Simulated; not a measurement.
# Unfolded bands of Li₂Ga

Li₂Ga (space group Cmcm, No. 63), a = 4.562 Å, b = 9.542 Å and c = 4.364 Å. Its primitive cell is 6 times as large as that of a simpler lattice with one atom a cell, if the elements that take turns on its sites are counted as one. The map shows how much of each wave vector k of the small cell the states hold. For this picture levels are drawn 160 meV wide (full width at half height); dark means much weight. Taken from an LDA calculation by the program (a plane-wave cutoff of 420 eV and 8 × 8 × 8 k-points). Zero is the Fermi level. Labels are those of the small cell's zone, taken as ideal and cubic; the true cell departs from that a little, so points that a cubic lattice makes alike can differ here.

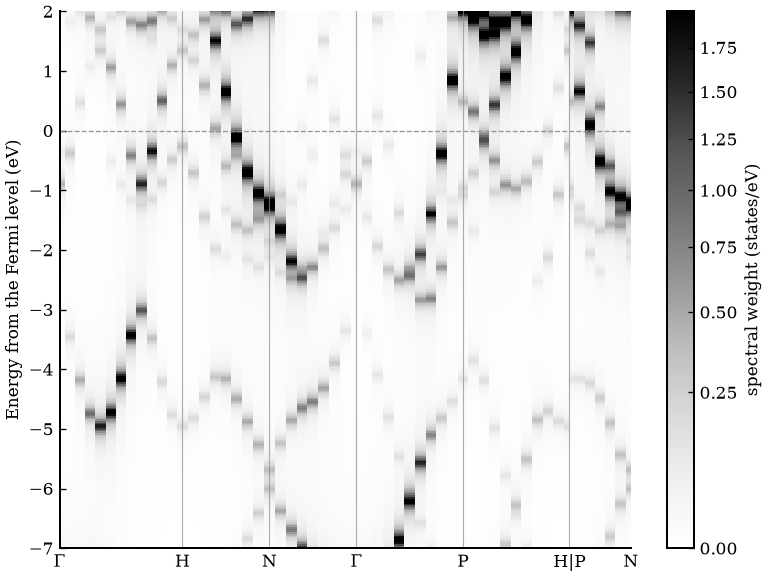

Levels that hold at least 0.8 of a state, those at one energy counted together, carry 7 % of the filled weight down to −5.0 eV, fragments under one half 55 %. Levels that share a state thus hold most of the filled weight in this range. Deeper bands aren't counted, and may be mixed less or more.

Spin–orbit coupling is left out.

Measured cost: 14 s on 4 threads of Arm Neoverse V1, shared host (SCF, states at listed k-points, bands and DOS, LDA, Li2Ga, 6 atoms, k-mesh 8×8×8, cutoff 420 eV, dense mesh 12×12×12).
